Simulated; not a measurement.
FeGe2: geometry relaxation (part 1 of 3)

The run: geometry relaxation of FeGe2 (I4/mcm, 6 atoms in the cell). Method and program: DFT r2SCAN, scalar-relativistic, plane waves, PAW, spin-polarised.

The structure derives from a Materials Project entry. Figures and captions count atoms from 1; the log counts them from 0 in places.

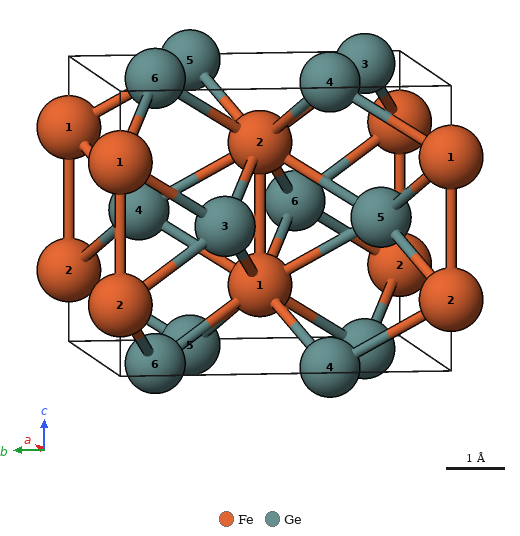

The structure as given in the input (ball-and-stick view of the cell 2 times as large as that of the calculation, set on its symmetry axes, seen at an oblique angle; atoms are numbered from 1 in the order of the input). Near neighbours in the crystal (not all of them lie inside the picture): Fe has 2 Fe at 2.49 Å and 8 Ge at 2.51 Å; Ge has 4 Fe at 2.51 Å and 1 Ge at 2.60 Å.

Input file
```yaml
crystal:
  lattice:
    - [-2.9025247658, 2.9025247658, 2.4865402061]
    - [2.9025247658, -2.9025247658, 2.4865402061]
    - [2.9025247658, 2.9025247658, -2.4865402061]
  atoms:
    - { symbol: Fe, position: [0.75, 0.75, 0.0], spin: 2.22 }
    - { symbol: Fe, position: [0.25, 0.25, 0.0], spin: -2.22 }
    - { symbol: Ge, position: [0.1586067066, 0.6586067066, 0.8172134132] }
    - { symbol: Ge, position: [0.3413932934, 0.1586067066, 0.5] }
    - { symbol: Ge, position: [0.6586067066, 0.8413932934, 0.5] }
    - { symbol: Ge, position: [0.8413932934, 0.3413932934, 0.1827865868] }
basis:
  ecutwfc: 500
  ecutrho_ratio: 4
kpoints:
  mp_grid: { grid: [10, 10, 10] }
hamiltonian:
  xc: r2scan
scf:
  occupations: { method: gaussian, width: 0.05 }
output:
  forces: true
  stress: true
  eigenvalues: true
  populations: true
magnetization:
  spin_polarized: true
relax:
  f_tol: 0.01
  max_steps: 40
  cell: { stress_tol: 0.1, fix: [volume] }
```

Command:
```bash
dft run input.yaml --threads 4 --pin off --max-ram 10240MiB --backend cpu --events-out ev --progress --plain --runs-dir out
```

Log
```
Engine: dft, aarch64-unknown-linux-gnu
Pseudopotentials: kind: paw
Pseudopotential: Fe, paw, valence charge 16, recommended cutoff 500 eV (meta_gga), Fe.paw
Pseudopotential: Ge, paw, valence charge 14, recommended cutoff 500 eV (meta_gga), Ge.paw
Functional definition: r2SCAN
  parameter k0 = 0.174
  parameter k1 = 0.065
  parameter a1 = 4.9479
  exchange = r2scan_x(k0 = k0, k1 = k1, a1 = a1)
  correlation = r2scan_c
Crystal: 6 atoms, lattice volume = 83.793 Å³
Basis set: ecut = 500 eV, 2145 PW (Γ), exchange–correlation on 144×144×144 points (64 copies of the dense FFT grid, shifted against one another)
Bands: 56, of which v1, the nominal top of the filled ones, is band 44 counted from 1 (43 counted from 0)
Symmetry: 8 space group operations
Space group: I422 (ITA 97), of the structure as read, at distance tolerance 4.4e-5 Å
Magnetic group: BNS 140.549 (UNI 1209), of the structure as read, at distance tolerance 4.4e-5 Å
k-points: 102 of 1000 (time reversal used)
Non-local potential: Fe, projectors of the file, l = 0: 3, l = 1: 2, l = 2: 3, l = 3: 1
Non-local potential: Ge, projectors of the file, l = 0: 2, l = 1: 2, l = 2: 3, l = 3: 1
PAW form: soft (Blöchl's): semilocal exchange-correlation on the pseudo side does not see the compensation charge
PAW frozen core: Fe, regenerated for the run's functional (the file was generated under x = pbe(κ = 0.804, μ = 0.2195149727645171), c = pbe(β = 0.06672455060314922))
PAW frozen core: Ge, regenerated for the run's functional (the file was generated under x = pbe(κ = 0.804, μ = 0.2195149727645171), c = pbe(β = 0.06672455060314922))
PAW one-centre angular grid: Fe, 590 points (default); XC on 160 Gauss nodes
PAW one-centre angular grid: Ge, 590 points (default); XC on 160 Gauss nodes
Initial density: superposition of atomic densities (chi_scale 0.1, normalization cell)
Starting moments: Σ|m| = 4.44 μB on 2 of 6 sites
Starting magnetic order: antiferromagnet; an inversion exchanges its spin sublattices: spin-degenerate at every k-point
Initial wavefunctions: pseudopotential atomic-orbital guess
Functional: x = r2scan, c = r2scan; τ floored in thin density (d = 2e-4 eV/Å³)
iter 1 solved again at ethr=1.60e-3 eV; its pass at ethr=3.10e-3 eV (dr2=1.41e0 eV) is discarded
SCF iter   1: F=—  HF=-26180.123406 eV  |F-HF|=—  |Δ(HF+E_count)|=         —  Δρ=2.72e-2 (↑2.72e-2 ↓2.72e-2)  dr2=1.54e0  dr2_τ=1.66e-2  dr2_m=1.35e-1  M=-0.000 μB ∫|m|=4.784 μB  β_m=0.30  ethr=1.60e-3  ⟨swp⟩=2.9  Hψ=55803  notcnv=0
Mixer restart at iter 1: flushing history
preconditioner: auto → Kerker (q_TF=auto, 2.751 Å⁻¹)  [metal: Δε(μ)=0.007 eV  Ē_g=19.941 eV  σ=0.050 eV  W_gap=0.08  n_scr=34 (ndim 8)  ℏωp=34.4 eV  f_vac=0.000  D(μ)=4.85/eV (n_scr^D=46)]
spin=Collinear: Kerker preconditioning applied to the charge; magnetization (m = ρ↑ − ρ↓) channel mixes plain (no charge-response kernel on spin).
SCF iter   2: F=—  HF=-26180.213793 eV  |F-HF|=—  |Δ(HF+E_count)|=   9.04e-2  Δρ=1.87e-2 (↑1.87e-2 ↓1.87e-2)  dr2=1.26e0  dr2_τ=4.42e-3  dr2_m=1.01e-1  M=-0.000 μB ∫|m|=4.834 μB  β_m=0.30  ethr=1.60e-3  ⟨swp⟩=3.0  Hψ=18182  notcnv=0  defer=1146  κ⁻¹=1.0e0(r=1)
SCF iter   3: F=—  HF=-26180.840010 eV  |F-HF|=—  |Δ(HF+E_count)|=   6.26e-1  Δρ=1.64e-2 (↑1.64e-2 ↓1.64e-2)  dr2=1.27e0  dr2_τ=1.85e-3  dr2_m=5.87e-2  M=-0.000 μB ∫|m|=4.833 μB  β_m=0.30  ethr=1.44e-3  ⟨swp⟩=2.0  Hψ=14466  notcnv=0  defer=1182  κ⁻¹=1.3e-2(r=2)
SCF iter   4: F=—  HF=-26182.210457 eV  |F-HF|=—  |Δ(HF+E_count)|=    1.37e0  Δρ=1.01e-2 (↑1.01e-2 ↓1.01e-2)  dr2=7.48e-1  dr2_τ=6.83e-4  dr2_m=1.25e-2  M=-0.000 μB ∫|m|=4.811 μB  β_m=0.30  ethr=1.44e-3  ⟨swp⟩=2.9  Hψ=15616  notcnv=0  defer=1182  κ⁻¹=4.8e-3(r=3)
SCF iter   5: F=—  HF=-26182.161916 eV  |F-HF|=—  |Δ(HF+E_count)|=   4.85e-2  Δρ=7.61e-3 (↑7.61e-3 ↓7.61e-3)  dr2=1.15e-1  dr2_τ=1.06e-3  dr2_m=2.23e-2  M=-0.000 μB ∫|m|=4.738 μB  β_m=0.30  ethr=8.50e-4  ⟨swp⟩=2.5  Hψ=17052  notcnv=0  defer=1160  κ⁻¹=1.8e-3(r=4)
SCF iter   6: F=—  HF=-26182.208921 eV  |F-HF|=—  |Δ(HF+E_count)|=         —  Δρ=4.82e-3 (↑4.82e-3 ↓4.82e-3)  dr2=5.68e-2  dr2_τ=3.21e-4  dr2_m=1.71e-3  M=-0.000 μB ∫|m|=4.673 μB  β_m=0.30  ethr=1.30e-4  ⟨swp⟩=3.0  Hψ=22418  notcnv=0  defer=1160
Mixer restart at iter 6: flushing history
SCF iter   7: F=—  HF=-26182.241361 eV  |F-HF|=—  |Δ(HF+E_count)|=   3.24e-2  Δρ=4.10e-3 (↑4.10e-3 ↓4.10e-3)  dr2=5.04e-2  dr2_τ=3.16e-4  dr2_m=4.02e-4  M=-0.000 μB ∫|m|=4.683 μB  β_m=0.30  ethr=6.45e-5  ⟨swp⟩=2.0  Hψ=12706  notcnv=0  defer=1160  κ⁻¹=1.0e0(r=1)
SCF iter   8: F=—  HF=-26182.273758 eV  |F-HF|=—  |Δ(HF+E_count)|=   3.24e-2  Δρ=2.14e-3 (↑2.14e-3 ↓2.14e-3)  dr2=1.52e-2  dr2_τ=8.20e-5  dr2_m=1.36e-3  M=-0.000 μB ∫|m|=4.709 μB  β_m=0.30  ethr=5.72e-5  ⟨swp⟩=2.0  Hψ=14962  notcnv=0  defer=1160  κ⁻¹=3.4e-2(r=2)
SCF iter   9: F=—  HF=-26182.270164 eV  |F-HF|=—  |Δ(HF+E_count)|=   3.59e-3  Δρ=1.03e-3 (↑1.03e-3 ↓1.03e-3)  dr2=4.10e-3  dr2_τ=1.61e-5  dr2_m=3.72e-5  M=-0.000 μB ∫|m|=4.700 μB  β_m=0.30  ethr=1.72e-5  ⟨swp⟩=2.0  Hψ=15488  notcnv=0  defer=1154  κ⁻¹=4.4e-3(r=3)
SCF iter  10: F=—  HF=-26182.271730 eV  |F-HF|=—  |Δ(HF+E_count)|=   1.57e-3  Δρ=3.75e-4 (↑3.75e-4 ↓3.75e-4)  dr2=3.00e-4  dr2_τ=2.21e-6  dr2_m=3.83e-5  M=-0.000 μB ∫|m|=4.702 μB  β_m=0.30  ethr=4.66e-6  ⟨swp⟩=2.0  Hψ=15694  notcnv=0  defer=1154  κ⁻¹=1.5e-3(r=4)
SCF iter  11: F=—  HF=-26182.271908 eV  |F-HF|=—  |Δ(HF+E_count)|=   1.78e-4  Δρ=4.02e-4 (↑4.02e-4 ↓4.02e-4)  dr2=2.00e-4  dr2_τ=3.29e-6  dr2_m=5.58e-5  M=-0.000 μB ∫|m|=4.698 μB  β_m=0.30  ethr=3.41e-7  ⟨swp⟩=2.0  Hψ=14812  notcnv=0  defer=1154  κ⁻¹=4.6e-4(r=5)
SCF iter  12: F=—  HF=-26182.271910 eV  |F-HF|=—  |Δ(HF+E_count)|=   1.54e-6  Δρ=1.61e-4 (↑1.61e-4 ↓1.61e-4)  dr2=6.99e-5  dr2_τ=4.91e-7  dr2_m=3.08e-6  M=-0.000 μB ∫|m|=4.688 μB  β_m=0.30  ethr=2.28e-7  ⟨swp⟩=2.0  Hψ=14534  notcnv=0  defer=1154  κ⁻¹=1.1e-4(r=6)
SCF iter  13: F=—  HF=-26182.271984 eV  |F-HF|=—  |Δ(HF+E_count)|=   7.36e-5  Δρ=3.80e-5 (↑3.80e-5 ↓3.80e-5)  dr2=1.89e-6  dr2_τ=1.56e-8  dr2_m=2.26e-7  M=-0.000 μB ∫|m|=4.686 μB  β_m=0.30  ethr=7.94e-8  ⟨swp⟩=2.0  Hψ=14348  notcnv=0  defer=1154  κ⁻¹=1.0e-5(r=7)
SCF iter  14: F=—  HF=-26182.271980 eV  |F-HF|=—  |Δ(HF+E_count)|=   3.55e-6  Δρ=1.55e-5 (↑1.55e-5 ↓1.55e-5)  dr2=2.98e-7  dr2_τ=6.87e-9  dr2_m=7.93e-8  M=-0.000 μB ∫|m|=4.685 μB  β_m=0.30  ethr=2.15e-9  ⟨swp⟩=2.0  Hψ=14630  notcnv=0  defer=1154  κ⁻¹=3.4e-6(r=8)
SCF iter  15: F=—  HF=-26182.271985 eV  |F-HF|=—  |Δ(HF+E_count)|=   5.10e-6  Δρ=2.19e-5 (↑2.19e-5 ↓2.19e-5)  dr2=1.19e-6  dr2_τ=5.38e-9  dr2_m=3.49e-8  M=-0.000 μB ∫|m|=4.684 μB  β_m=0.30  ethr=3.38e-10  ⟨swp⟩=2.0  Hψ=20442  notcnv=0  defer=1154  κ⁻¹=8.4e-8(r=8)
SCF iter  16: F=—  HF=-26182.271987 eV  |F-HF|=—  |Δ(HF+E_count)|=   1.74e-6  Δρ=1.47e-5 (↑1.47e-5 ↓1.46e-5)  dr2=5.91e-7  dr2_τ=8.65e-10  dr2_m=7.62e-9  M=-0.000 μB ∫|m|=4.683 μB  β_m=0.30  ethr=3.38e-10  ⟨swp⟩=2.2  Hψ=20414  notcnv=0  defer=1154  κ⁻¹=5.4e-7(r=8)
SCF iter  17: F=—  HF=-26182.271988 eV  |F-HF|=—  |Δ(HF+E_count)|=   1.31e-6  Δρ=7.66e-6 (↑7.66e-6 ↓7.65e-6)  dr2=1.53e-7  dr2_τ=5.30e-10  dr2_m=1.70e-9  M=-0.000 μB ∫|m|=4.683 μB  β_m=0.30  ethr=3.38e-10  ⟨swp⟩=2.0  Hψ=20442  notcnv=0  defer=1154  κ⁻¹=1.3e-7(r=8)
SCF iter  18: F=—  HF=-26182.271988 eV  |F-HF|=—  |Δ(HF+E_count)|=   3.17e-9  Δρ=4.71e-6 (↑4.71e-6 ↓4.71e-6)  dr2=5.65e-8  dr2_τ=1.88e-10  dr2_m=1.08e-9  M=-0.000 μB ∫|m|=4.683 μB  β_m=0.36  ethr=1.74e-10  ⟨swp⟩=1.0  Hψ=11452  notcnv=0  defer=1154  κ⁻¹=5.0e-7(r=8)
SCF iter  19: F=-26182.271988 eV  HF=-26182.271988 eV  |F-HF|=6.94e-9  |Δ(HF+E_count)|=   2.35e-8  Δρ=1.48e-6 (↑1.48e-6 ↓1.48e-6)  dr2=9.66e-10  dr2_τ=2.63e-11  dr2_m=1.32e-9  M=-0.000 μB ∫|m|=4.683 μB  ethr=6.42e-11  ⟨swp⟩=8.1  Hψ=45425  notcnv=0
SCF 1 converged in 19 iterations: F = -26182.271988 eV  dr2 = 9.66e-10
  greatest PAW one-centre occupation: 1.004 electrons in one spin orbital (limit 2), on the Fe atom at site 1 (counted from 0), in its partial waves of l = 1
relax step   1: F+E_penalty+E_count = -26182.27198814 eV  Δ(F+E_penalty+E_count) = +0.000e0 eV  max|allowed force component| = 1.719e-2 eV/Å  Δτ_max = 0.0000 Å  P = +4.555 GPa  Ω = 83.793 Å³  fix = [volume]  reactions: volume +4.555 GPa  (19 SCF iters, dr2 threshold 1.00e-7 eV, accepted)
Initial density: handed on by an earlier stage of this run
Starting moments: Σ|m| = 4.44 μB on 2 of 6 sites; this step starts from the density that it was given
Initial wavefunctions: those handed on with the density
iter 1 solved again at ethr=1.69e-8 eV; its pass at ethr=3.10e-3 eV (dr2=1.49e-5 eV) is discarded
SCF iter   1: F=—  HF=-26182.272054 eV  |F-HF|=—  |Δ(HF+E_count)|=         —  Δρ=1.08e-4 (↑1.08e-4 ↓1.08e-4)  dr2=1.56e-5  dr2_τ=2.18e-5  dr2_m=1.41e-6  M=-0.000 μB ∫|m|=4.683 μB  β_m=0.30  ethr=1.69e-8  ⟨swp⟩=2.5  Hψ=43956  notcnv=0
preconditioner: auto → Kerker (q_TF=auto, 2.572 Å⁻¹)  [metal: Δε(μ)=0.029 eV  Ē_g=20.352 eV  σ=0.050 eV  W_gap=0.31  n_scr=18 (ndim 8)  ℏωp=34.4 eV  f_vac=0.000  D(μ)=2.76/eV (n_scr^D=16)]
spin=Collinear: Kerker preconditioning applied to the charge; magnetization (m = ρ↑ − ρ↓) channel mixes plain (no charge-response kernel on spin).
SCF iter   2: F=—  HF=-26182.272160 eV  |F-HF|=—  |Δ(HF+E_count)|=   1.06e-4  Δρ=8.34e-5 (↑8.34e-5 ↓8.34e-5)  dr2=7.09e-6  dr2_τ=6.03e-8  dr2_m=1.02e-6  M=-0.000 μB ∫|m|=4.682 μB  β_m=0.30  ethr=1.69e-8  ⟨swp⟩=2.0  Hψ=20424  notcnv=0  κ⁻¹=1.0e0(r=1)
SCF iter   3: F=—  HF=-26182.272163 eV  |F-HF|=—  |Δ(HF+E_count)|=   3.33e-6  Δρ=5.44e-5 (↑5.44e-5 ↓5.44e-5)  dr2=3.82e-6  dr2_τ=2.18e-8  dr2_m=4.63e-7  M=-0.000 μB ∫|m|=4.683 μB  β_m=0.30  ethr=8.05e-9  ⟨swp⟩=1.0  Hψ=11424  notcnv=0  κ⁻¹=5.2e-2(r=2)
SCF iter   4: F=—  HF=-26182.272167 eV  |F-HF|=—  |Δ(HF+E_count)|=   3.34e-6  Δρ=2.79e-5 (↑2.79e-5 ↓2.79e-5)  dr2=2.01e-6  dr2_τ=8.87e-9  dr2_m=1.88e-7  M=-0.000 μB ∫|m|=4.683 μB  β_m=0.30  ethr=4.34e-9  ⟨swp⟩=2.1  Hψ=14960  notcnv=0  κ⁻¹=4.3e-3(r=3)
SCF iter   5: F=—  HF=-26182.272168 eV  |F-HF|=—  |Δ(HF+E_count)|=   1.26e-6  Δρ=2.33e-5 (↑2.33e-5 ↓2.33e-5)  dr2=9.22e-7  dr2_τ=5.68e-9  dr2_m=3.10e-7  M=-0.000 μB ∫|m|=4.684 μB  β_m=0.30  ethr=2.28e-9  ⟨swp⟩=2.0  Hψ=14319  notcnv=0  κ⁻¹=8.5e-4(r=4)
SCF iter   6: F=—  HF=-26182.272168 eV  |F-HF|=—  |Δ(HF+E_count)|=   2.45e-7  Δρ=1.74e-5 (↑1.74e-5 ↓1.74e-5)  dr2=2.64e-7  dr2_τ=3.58e-9  dr2_m=1.81e-7  M=-0.000 μB ∫|m|=4.684 μB  β_m=0.30  ethr=1.05e-9  ⟨swp⟩=2.0  Hψ=14604  notcnv=0  κ⁻¹=5.2e-4(r=5)
SCF iter   7: F=—  HF=-26182.272168 eV  |F-HF|=—  |Δ(HF+E_count)|=   8.63e-8  Δρ=5.79e-6 (↑5.79e-6 ↓5.79e-6)  dr2=3.55e-8  dr2_τ=2.23e-10  dr2_m=5.37e-9  M=0.000 μB ∫|m|=4.685 μB  β_m=0.30  ethr=3.00e-10  ⟨swp⟩=2.0  Hψ=19976  notcnv=0  κ⁻¹=7.5e-5(r=6)
SCF iter   8: F=—  HF=-26182.272168 eV  |F-HF|=—  |Δ(HF+E_count)|=   6.47e-8  Δρ=2.17e-6 (↑2.17e-6 ↓2.17e-6)  dr2=1.11e-8  dr2_τ=6.43e-11  dr2_m=3.84e-10  M=-0.000 μB ∫|m|=4.685 μB  β_m=0.30  ethr=4.03e-11  ⟨swp⟩=2.0  Hψ=20210  notcnv=0  κ⁻¹=1.7e-5(r=7)
SCF iter   9: F=—  HF=-26182.272168 eV  |F-HF|=—  |Δ(HF+E_count)|=   1.15e-8  Δρ=1.35e-6 (↑1.35e-6 ↓1.35e-6)  dr2=3.92e-9  dr2_τ=2.96e-11  dr2_m=1.35e-10  M=-0.000 μB ∫|m|=4.685 μB  β_m=0.30  ethr=1.26e-11  ⟨swp⟩=2.0  Hψ=13930  notcnv=0  κ⁻¹=2.8e-6(r=8)
SCF iter  10: F=-26182.272168 eV  HF=-26182.272168 eV  |F-HF|=3.33e-8  |Δ(HF+E_count)|=   1.46e-8  Δρ=3.24e-6 (↑3.24e-6 ↓3.24e-6)  dr2=3.62e-8  dr2_τ=1.17e-10  dr2_m=1.44e-9  M=-0.000 μB ∫|m|=4.685 μB  ethr=4.45e-12  ⟨swp⟩=1.2  Hψ=33236  notcnv=0
SCF 2 converged in 10 iterations: F = -26182.272168 eV  dr2 = 3.62e-8
relax step   2: F+E_penalty+E_count = -26182.27216816 eV  Δ(F+E_penalty+E_count) = -1.800e-4 eV  max|allowed force component| = 3.268e-3 eV/Å  Δτ_max = 0.0018 Å  P = +4.540 GPa  Ω = 83.793 Å³  energy of the carried Pulay correction = +1.826e-15 eV  fix = [volume]  reactions: volume +4.540 GPa  (10 SCF iters, dr2 threshold 8.63e-8 eV, accepted)
Initial wavefunctions: pseudopotential atomic-orbital guess (no wavefunctions were taken with the density)
iter 1 solved again at ethr=3.66e-8 eV; its pass at ethr=3.10e-3 eV (dr2=3.22e-5 eV) is discarded
```

Time and hardware: the r2SCAN fixed-volume relaxation behind this (6 atoms in its input) needed 3.8 min on 4 threads of Arm Neoverse V2, with a peak memory of 1.2 GiB. The host was shared, so the time is rough. The program was a development build.
